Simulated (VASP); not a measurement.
# Sc with PBEsol: from relaxation to properties, part 2 of 3

What structure and properties does PBEsol give Sc, and how near are they to the measured ones? The start is a cell from a database of measured crystal structures.

VASP 6.6.1; PBEsol; plane waves and PAW (Sc_sv).

So far. Step 2 (Full relaxation (PBEsol)): It ends with forces that vanish by symmetry and a pressure of 0.00 GPa. The volume lies -5.4 % from that of the database's start, which holds the thermal and zero-point expansion of its experiment. Step 3 (Second relaxation): It ends with forces that vanish by symmetry and a pressure of -0.03 GPa. The volume moved by under 0.01 %: the run met its threshold at the first step. The relaxed cell has a = 3.277, c = 5.088 Å (conventional setting).

## 4. Density, ELF and potential (PBEsol)

A single point on the relaxed cell gives a clean self-consistent state, with density, ELF and potential written out.

File INCAR:

```
SYSTEM = Sc
PREC = Accurate
ENCUT = 400
EDIFF = 1E-06
NELM = 100
ISMEAR = 1
SIGMA = 0.2
LREAL = .FALSE.
ALGO = Normal
GGA = PS
NBANDS = 17
LASPH = .TRUE.
LORBIT = 11
LWAVE = .FALSE.
LCHARG = .TRUE.
ISIF = 2
LELF = .TRUE.
LVHAR = .TRUE.
```

File POSCAR:

```
Sc
1.0
    3.2765563120      0.0000000000      0.0000000000
   -1.6382781560      2.8375810031      0.0000000000
    0.0000000000      0.0000000000      5.0876115349
Sc
2
Direct
    0.3333333333      0.6666666667      0.2500000000
    0.6666666667      0.3333333333      0.7500000000
```

File KPOINTS:

```
Automatic mesh
0
Gamma
9 9 5
0 0 0
```

Potentials, in the order of the species: Sc_sv (PBE family, release 64).

Run with:

```sh
$ mpirun -np 2 vasp_std
```

What it wrote:

```text
[banner, memory and clock lines left out]
running    2 mpi-ranks, on    1 nodes
 distrk:  each k-point on    2 cores,    1 groups
 distr:  one band on    1 cores,    2 groups

 POSCAR found type information on POSCAR Sc
 POSCAR found :  1 types and       2 ions
 [... a notice as in an earlier step ...]

 LDA part: xc-table for (Slater+PW92), standard interpolation
|                                                                             |
|           W    W    AA    RRRRR   N    N  II  N    N   GGGG   !!!           |
|           W    W   A  A   R    R  NN   N  II  NN   N  G    G  !!!           |
|           W    W  A    A  R    R  N N  N  II  N N  N  G       !!!           |
|           W WW W  AAAAAA  RRRRR   N  N N  II  N  N N  G  GGG   !            |
|           WW  WW  A    A  R   R   N   NN  II  N   NN  G    G                |
|           W    W  A    A  R    R  N    N  II  N    N   GGGG   !!!           |
|                                                                             |
|     The number of bands has been changed from the values supplied in        |
|     The orbitals not found in the WAVECAR file will be initialized with     |
|     random numbers, which is usually adequate. For correlated               |
|     calculations, however, you should redo the groundstate calculation.     |
|     I found NBANDS = 17. Now, NBANDS = 18.                                  |
|                                                                             |

 POSCAR, INCAR and KPOINTS ok, starting setup
 FFT: planning ... GRIDC
 FFT: planning ... GRID_SOFT
 FFT: planning ... GRID
 WAVECAR not read
 entering main loop
       N       E                     dE             d eps       ncg     rms          rms(c)
DAV:   1     0.311958508547E+03    0.31196E+03   -0.98380E+03  1296   0.107E+03
DAV:   2    -0.267013314544E+00   -0.31223E+03   -0.30646E+03  1560   0.532E+02
DAV:   3    -0.144465109429E+02   -0.14179E+02   -0.13757E+02  2076   0.135E+02
DAV:   4    -0.147007869383E+02   -0.25428E+00   -0.25346E+00  2036   0.155E+01
DAV:   5    -0.147028453025E+02   -0.20584E-02   -0.20574E-02  2182   0.162E+00    0.824E+00
DAV:   6    -0.133971750778E+02    0.13057E+01   -0.28948E+00  1706   0.188E+01    0.246E+00
DAV:   7    -0.132233013384E+02    0.17387E+00   -0.75850E-01  1738   0.869E+00    0.840E-01
DAV:   8    -0.132119810047E+02    0.11320E-01   -0.30263E-02  1542   0.219E+00    0.254E-01
DAV:   9    -0.132104402014E+02    0.15408E-02   -0.76980E-03  1776   0.908E-01    0.185E-02
DAV:  10    -0.132104564206E+02   -0.16219E-04   -0.96689E-05  2004   0.126E-01    0.749E-03
DAV:  11    -0.132104533988E+02    0.30218E-05   -0.24117E-06  1466   0.156E-02    0.224E-03
DAV:  12    -0.132104549057E+02   -0.15069E-05   -0.41321E-07   938   0.980E-03    0.985E-04
DAV:  13    -0.132104548373E+02    0.68414E-07   -0.10111E-07   832   0.514E-03
   1 F= -.13210455E+02 E0= -.13208192E+02  d E =-.678897E-02
```

The job ended after 6 s (2 MPI ranks of Intel Xeon 6975P-C (Granite Rapids), shared host; peak memory 0.25 GiB; 10 s of CPU time).

OUTCAR, selected parts (step 4):

```text
 Found     36 irreducible k-points:

   k-points           NKPTS =     36   k-points in BZ     NKDIM =     36   number of bands    NBANDS=     18

   NELECT =      22.0000    total number of electrons

 E-fermi :   3.8193

 k-point     1 :       0.0000    0.0000    0.0000
  band No.  band energies     occupation
    ...
      6     -23.7684      2.00000
      7     -23.7684      2.00000
      8     -23.7345      2.00000
      9      -1.3956      2.00000
     10       2.1181      2.00000
     11       4.5589     -0.00000
     12       5.4476     -0.00000
     13       5.4476     -0.00000
     14       5.7453     -0.00000
     15       5.9307     -0.00000
    ...

 k-point     2 :       0.1111    0.0000    0.0000
  band No.  band energies     occupation
    ...
      6     -23.8050      2.00000
      7     -23.7728      2.00000
      8     -23.7435      2.00000
      9      -1.1187      2.00000
     10       2.3436      2.00000
     11       4.3007     -0.00347
     12       5.0279     -0.00000
     13       5.6522     -0.00000
     14       5.7538     -0.00000
     15       6.0039     -0.00000
    ...

  Total       -0.0105132     -0.0105132     -0.0112247      0.0000000      0.0000000      0.0000000
  in kB       -0.3560936     -0.3560936     -0.3801933      0.0000000      0.0000000      0.0000000
  external PRESSURE =      -0.3641268 kB  Pullay stress =       0.0000000 kB

 POSITION                                       TOTAL-FORCE (eV/Angst)
 -----------------------------------------------------------------------------------
     -0.00000      1.89172      1.27190         0.000000      0.000000      0.000000
      1.63828      0.94586      3.81571        -0.000000     -0.000000      0.000000
 -----------------------------------------------------------------------------------
    total drift:                               -0.000000      0.000000     -0.000000

  FREE ENERGIE OF THE ION-ELECTRON SYSTEM (eV)
  ---------------------------------------------------
  free  energy   TOTEN  =       -13.2104548373 eV

  energy  without entropy=      -13.2036658692  energy(sigma->0) =      -13.20819185

[... 9 parts as in an earlier step ...]

[... 5 further parts left out ...]
```

Numbers from this step:

```
SCF cycles : 13
bands      : 18
pressure   : -0.03641 GPa
```

Valence electrons inside each PAW sphere by angular momentum. Sphere charges, by row:

```csv
atom,s (e),p (e),d (e),tot (e)
Sc1,2.285,6.11,1.031,9.425
Sc2,2.285,6.11,1.031,9.425
```

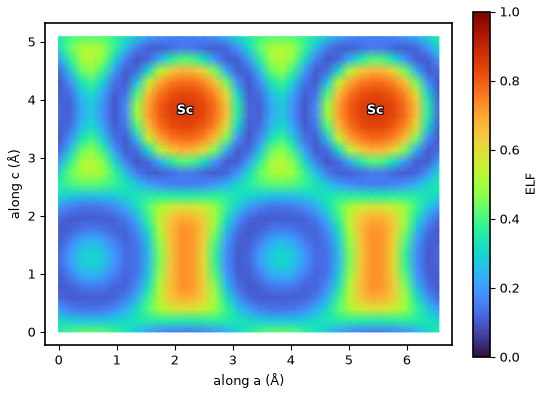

ELF in the ac plane at fractional y = 0.333, with atoms of Sc within 0.2 Å of it. It is the smooth field of the valence electrons, not physical close to the nuclei.

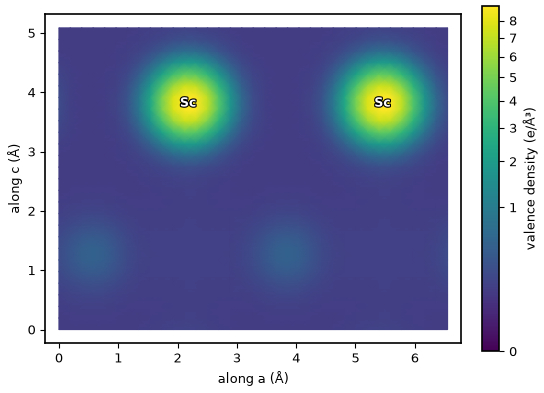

Valence density in the ac plane at fractional y = 0.333, with atoms of Sc within 0.2 Å of it. It is the smooth field of the valence electrons, not physical close to the nuclei. The colour scale is stretched toward low values.

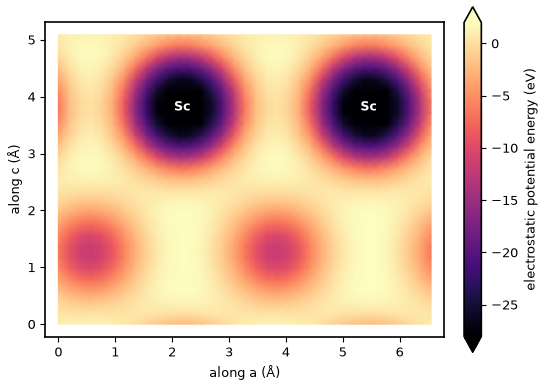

Electrostatic potential energy in the ac plane at fractional y = 0.333, with atoms of Sc within 0.2 Å of it. With pseudopotentials it is smooth inside the atoms' cores, unlike the true potential.

In this run the pressure is -0.04 GPa, small enough to go on.

## 5. Bands along the symmetry lines (PBEsol)

Levels along the symmetry lines show where the bands peak and cross; KPOINTS_OPT computes them in the converged potential.

File INCAR:

```
SYSTEM = Sc
PREC = Accurate
ENCUT = 400
EDIFF = 1E-06
NELM = 100
ISMEAR = 1
SIGMA = 0.2
LREAL = .FALSE.
ALGO = Normal
GGA = PS
NBANDS = 23
LASPH = .TRUE.
LORBIT = 11
LWAVE = .FALSE.
LCHARG = .FALSE.
KPAR = 2
```

POSCAR is that of step 4.

KPOINTS is that of step 4.

File KPOINTS_OPT:

```
Line mode
16
Line-mode
Reciprocal
  0.00000000   0.00000000   0.00000000 GAMMA
  0.50000000   0.00000000   0.00000000 M

  0.50000000   0.00000000   0.00000000 M
  0.33333333   0.33333333   0.00000000 K

  0.33333333   0.33333333   0.00000000 K
  0.00000000   0.00000000   0.00000000 GAMMA

  0.00000000   0.00000000   0.00000000 GAMMA
  0.00000000   0.00000000   0.50000000 A

  0.00000000   0.00000000   0.50000000 A
  0.50000000   0.00000000   0.50000000 L

  0.50000000   0.00000000   0.50000000 L
  0.33333333   0.33333333   0.50000000 H

  0.33333333   0.33333333   0.50000000 H
  0.00000000   0.00000000   0.50000000 A

  0.50000000   0.00000000   0.50000000 L
  0.50000000   0.00000000   0.00000000 M

  0.33333333   0.33333333   0.00000000 K
  0.33333333   0.33333333   0.50000000 H
```

Run with:

```sh
$ mpirun -np 2 vasp_std
```

What it wrote:

```text
[... set-up lines as in an earlier step ...]
 entering main loop
       N       E                     dE             d eps       ncg     rms          rms(c)
DAV:   1     0.263106085363E+03    0.26311E+03   -0.95082E+03  1664   0.847E+02
DAV:   2    -0.532029471121E+01   -0.26843E+03   -0.26366E+03  1664   0.374E+02
DAV:   3    -0.145628560473E+02   -0.92426E+01   -0.90279E+01  2433   0.870E+01
DAV:   4    -0.147017951450E+02   -0.13894E+00   -0.13883E+00  2343   0.103E+01
DAV:   5    -0.147028563046E+02   -0.10612E-02   -0.10611E-02  2374   0.977E-01    0.824E+00
DAV:   6    -0.133972732317E+02    0.13056E+01   -0.20219E+00  2280   0.147E+01    0.242E+00
DAV:   7    -0.132234153756E+02    0.17386E+00   -0.44778E-01  2399   0.640E+00    0.816E-01
DAV:   8    -0.132114055196E+02    0.12010E-01   -0.19152E-02  1872   0.142E+00    0.200E-01
DAV:   9    -0.132104443127E+02    0.96121E-03   -0.31162E-03  2266   0.577E-01    0.211E-02
DAV:  10    -0.132104562951E+02   -0.11982E-04   -0.10438E-04  2441   0.982E-02    0.848E-03
DAV:  11    -0.132104537636E+02    0.25316E-05   -0.74411E-06  2402   0.305E-02    0.247E-03
DAV:  12    -0.132104550125E+02   -0.12490E-05   -0.38031E-07   996   0.802E-03    0.904E-04
DAV:  13    -0.132104547709E+02    0.24162E-06   -0.77767E-08  1038   0.415E-03
   1 F= -.13210455E+02 E0= -.13208192E+02  d E =-.678898E-02
 Start KPOINTS_OPT (optional k-point list driver)
k-point batch [1-36\144]
       N       E                     dE             ncg
DAV:   1    -0.639118070976E+04   -0.27644E+05     1664
DAV:   2    -0.159734392097E+05   -0.95823E+04     1680
DAV:   3    -0.162931291590E+05   -0.31969E+03     2371
DAV:   4    -0.162987870570E+05   -0.56579E+01     2281
DAV:   5    -0.162988763392E+05   -0.89282E-01     2320
DAV:   6    -0.162988775219E+05   -0.11828E-02     2273
DAV:   7    -0.162988775517E+05   -0.29723E-04     2170
DAV:   8    -0.162988775523E+05   -0.61254E-06     1264
[...]
k-point batch [109-144\144]
       N       E                     dE             ncg
DAV:   1    -0.654090827738E+04   -0.32181E+05     1664
DAV:   2    -0.159528416578E+05   -0.94119E+04     1664
DAV:   3    -0.162377653905E+05   -0.28492E+03     2278
DAV:   4    -0.162436867433E+05   -0.59214E+01     2351
DAV:   5    -0.162437304637E+05   -0.43720E-01     2333
DAV:   6    -0.162437312436E+05   -0.77990E-03     2355
DAV:   7    -0.162437312599E+05   -0.16273E-04     2133
DAV:   8    -0.162437312602E+05   -0.32496E-06     1249
```

It took 17 s on 2 MPI ranks; peak memory 0.32 GiB; 29 s of CPU time.

From OUTCAR (step 5):

```text
   k-points           NKPTS =     36   k-points in BZ     NKDIM =     36   number of bands    NBANDS=     23

   NELECT =      22.0000    total number of electrons

 E-fermi :   3.8193

 k-point     3 :       0.2222    0.0000    0.0000
  band No.  band energies     occupation
    ...
      7     -23.7851      2.00000
      8     -23.7704      2.00000
      9      -0.3395      2.00000
     10       2.8657      2.00000
     11       3.7955      1.19926
     12       4.3874     -0.00044
     13       5.4281     -0.00000
     14       5.6731     -0.00000
     15       5.6925     -0.00000
     16       6.2278     -0.00000
    ...

  Total       -0.0072595     -0.0072595     -0.0073540      0.0000000      0.0000000      0.0000000
  in kB       -0.2458880     -0.2458880     -0.2490903      0.0000000      0.0000000      0.0000000
  external PRESSURE =      -0.2469554 kB  Pullay stress =       0.0000000 kB

 POSITION                                       TOTAL-FORCE (eV/Angst)
 -----------------------------------------------------------------------------------
     -0.00000      1.89172      1.27190        -0.000000      0.000000      0.000000
      1.63828      0.94586      3.81571         0.000000     -0.000000      0.000000
 -----------------------------------------------------------------------------------
    total drift:                               -0.000000      0.000000     -0.000000

  FREE ENERGIE OF THE ION-ELECTRON SYSTEM (eV)
  ---------------------------------------------------
  free  energy   TOTEN  =       -13.2104547709 eV

  energy  without entropy=      -13.2036657955  energy(sigma->0) =      -13.20819178

[... 12 parts as in an earlier step ...]

[... 4 further parts left out ...]
```

This step gave:

- bands: 23
- pressure: -0.02470 GPa

The electronic bands at the labelled points (eV, zero at the Fermi level; # counts the bands kept):

```csv
point,#1,#2,#3,#4,#5,#6
Γ,-5.21,-1.70,0.74,1.63,1.63,1.93
M,-1.65,-1.12,-0.73,-0.33,1.35,1.36
K,-0.73,-0.73,-0.63,-0.56,1.05,1.05
Γ,-5.21,-1.70,0.74,1.63,1.63,1.93
A,-3.61,-3.61,1.01,1.01,1.53,1.53
L,-1.54,-1.54,0.08,0.08,1.35,1.35
H,-0.43,-0.43,-0.16,-0.16,0.30,0.30
A,-3.61,-3.61,1.01,1.01,1.53,1.53
jump to L,-1.54,-1.54,0.08,0.08,1.35,1.35
M,-1.65,-1.12,-0.73,-0.33,1.35,1.36
jump to K,-0.73,-0.73,-0.63,-0.56,1.05,1.05
H,-0.43,-0.43,-0.16,-0.16,0.30,0.30
```

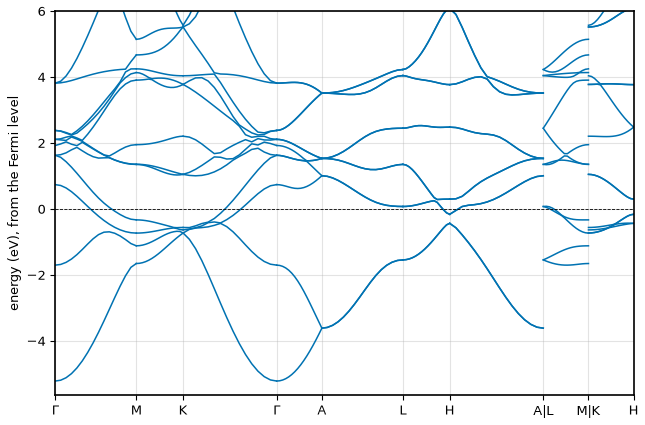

Electronic bands along the path.

There is no gap at this level.

Of the bands kept, 2 cross the Fermi level on this path.

## 6. Total and projected DOS (PBEsol)

A density of states needs more k-points than a total energy; ISMEAR = -5 takes tetrahedra, and LORBIT projects the states on the PAW spheres. The mesh is finer than in the run before.

Edit INCAR of step 5 so:

```diff
@@ -5,3 +5,3 @@
 NELM = 100
-ISMEAR = 1
+ISMEAR = -5
 SIGMA = 0.2
@@ -16 +16,2 @@
 KPAR = 2
+NEDOS = 2001
```

POSCAR is that of step 5.

File KPOINTS:

```
Automatic mesh
0
Gamma
14 14 8
0 0 0
```

Run with:

```sh
$ mpirun -np 2 vasp_std
```

What it wrote:

```text
[... set-up lines as in an earlier step ...]
 entering main loop
       N       E                     dE             d eps       ncg     rms          rms(c)
DAV:   1     0.256679014448E+03    0.25668E+03   -0.94645E+03  5592   0.844E+02
DAV:   2    -0.567689162770E+01   -0.26236E+03   -0.25750E+03  5576   0.366E+02
DAV:   3    -0.145574300299E+02   -0.88805E+01   -0.87072E+01  7966   0.853E+01
DAV:   4    -0.146966212916E+02   -0.13919E+00   -0.13911E+00  7867   0.104E+01
DAV:   5    -0.146978801285E+02   -0.12588E-02   -0.12591E-02  7962   0.102E+00    0.824E+00
DAV:   6    -0.133960971785E+02    0.13018E+01   -0.20222E+00  7656   0.147E+01    0.242E+00
DAV:   7    -0.132231305436E+02    0.17297E+00   -0.44669E-01  8013   0.639E+00    0.813E-01
DAV:   8    -0.132110842574E+02    0.12046E-01   -0.18699E-02  6309   0.141E+00    0.196E-01
DAV:   9    -0.132101981414E+02    0.88612E-03   -0.29591E-03  7698   0.566E-01    0.203E-02
DAV:  10    -0.132102097480E+02   -0.11607E-04   -0.95882E-05  7951   0.947E-02    0.824E-03
DAV:  11    -0.132102075685E+02    0.21795E-05   -0.65085E-06  7790   0.288E-02    0.251E-03
DAV:  12    -0.132102089345E+02   -0.13660E-05   -0.36861E-07  3411   0.814E-03    0.898E-04
DAV:  13    -0.132102086423E+02    0.29219E-06   -0.71259E-08  3145   0.395E-03
   1 F= -.13210209E+02 E0= -.13210209E+02  d E =0.000000E+00
 -----------------------------------------------------------------------------
|                                                                             |
|           W    W    AA    RRRRR   N    N  II  N    N   GGGG   !!!           |
|           W    W   A  A   R    R  NN   N  II  NN   N  G    G  !!!           |
|           W    W  A    A  R    R  N N  N  II  N N  N  G       !!!           |
|           W WW W  AAAAAA  RRRRR   N  N N  II  N  N N  G  GGG   !            |
|           WW  WW  A    A  R   R   N   NN  II  N   NN  G    G                |
|           W    W  A    A  R    R  N    N  II  N    N   GGGG   !!!           |
|                                                                             |
|     Tetrahedron method does not include variations of the Fermi             |
|     occupations, so forces and stress will be inaccurate. We suggest        |
|     using a different smearing scheme ISMEAR = 1 or 2 for metals in         |
|     relaxations.                                                            |
|                                                                             |
 -----------------------------------------------------------------------------
```

Run time: 17 s. Hardware: 2 MPI ranks; peak memory 0.39 GiB; 29 s of CPU time.

OUTCAR, selected parts (step 6):

```text
   k-points           NKPTS =    120   k-points in BZ     NKDIM =    120   number of bands    NBANDS=     23

   NELECT =      22.0000    total number of electrons

 E-fermi :   3.8183

 k-point     1 :       0.0000    0.0000    0.0000
  band No.  band energies     occupation
    ...
      6     -23.7671      2.00000
      7     -23.7671      2.00000
      8     -23.7310      2.00000
      9      -1.3955      2.00000
     10       2.1187      2.00000
     11       4.5594      0.00000
     12       5.4481      0.00000
     13       5.4481      0.00000
     14       5.7472      0.00000
     15       5.9312      0.00000
    ...

  Total       -0.0094751     -0.0094751     -0.0672831      0.0000000      0.0000000      0.0000000
  in kB       -0.3209344     -0.3209344     -2.2789598      0.0000000      0.0000000      0.0000000
  external PRESSURE =      -0.9736096 kB  Pullay stress =       0.0000000 kB

 POSITION                                       TOTAL-FORCE (eV/Angst)
 -----------------------------------------------------------------------------------
     -0.00000      1.89172      1.27190         0.000000     -0.000000      0.000000
      1.63828      0.94586      3.81571        -0.000000      0.000000      0.000000
 -----------------------------------------------------------------------------------
    total drift:                               -0.000000      0.000000     -0.000000

  FREE ENERGIE OF THE ION-ELECTRON SYSTEM (eV)
  ---------------------------------------------------
  free  energy   TOTEN  =       -13.2102086423 eV

  energy  without entropy=      -13.2102086423  energy(sigma->0) =      -13.21020864

[... 7 parts as in an earlier step ...]

[... 9 further parts left out ...]
```

With tetrahedra the forces and stress of a metal are not exact derivatives of the energy.

This step gave:

```
irreducible k-points   : 120
Fermi energy           : 3.818 eV
pressure               : -0.09736 GPa
DOS at the Fermi level : 4.143 states/eV/cell
```

The density of states has structure finer than the step of the table below, so its rows give means over 1 eV, whole bins alone (the curve runs from -12.0 to 2.30 eV). Peaks (eV: height): total 0.1: 5.21, 1.3: 5.75, 1.9: 5.78; Sc d 0.1: 2.65, 1.3: 3.79, 1.9: 4.48; Sc p 0.1: 0.437, 1.3: 0.310; Sc s -1.7: 0.280.

States under -12.0 eV and over 2.3 eV are left out. The density of states by energy, zero at the Fermi level; means over each step; values in states/eV/cell:

```csv
energy (eV),total,Sc d,Sc p,Sc s
-6,0,0,0,0
-5,0.0927,1.7e-4,0.00176,0.0294
-4,0.313,0.00468,0.0149,0.0895
-3,0.546,0.0336,0.0403,0.129
-2,1.18,0.256,0.0813,0.192
-1,2.13,0.902,0.120,0.124
0,3.23,1.67,0.245,0.0202
1,3.51,2.30,0.172,0.0193
```

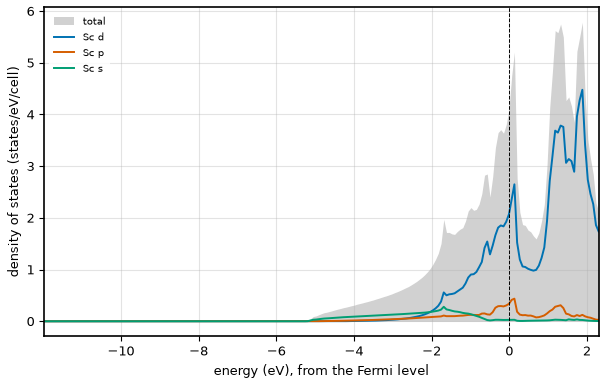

Density of states against energy.

The finer mesh and the other smearing move the Fermi level by -0.00 eV from the 9×9×5 run, a small shift, which tests the Fermi level alone. Of the states within 0.3 eV of the Fermi level, the largest shares in the PAW spheres are Sc d 51 % and Sc p 8 %. The rest lies in smaller channels or between the spheres.

(Part 2 of 3 ends here.)

[Lines on the potential files, build, host, timing and source positions are cut from VASP's logs without a mark.]

[Logs are printed without paths, hosts, clocks, repeated set-up lines and the standing remarks that a program may print on its own settings, such as how far it seeks lower states.]

[Hosts, paths, dates, database ids (printed as entryN), source tags and the programs' standing remarks are cut or masked in the printed files.]

[A measured line is paired with the nearest computed mode of its activity, which favours agreement.]

[In band tables of VASP the shares of atoms and orbitals are scaled to a sum of 1 inside the atoms' spheres.]
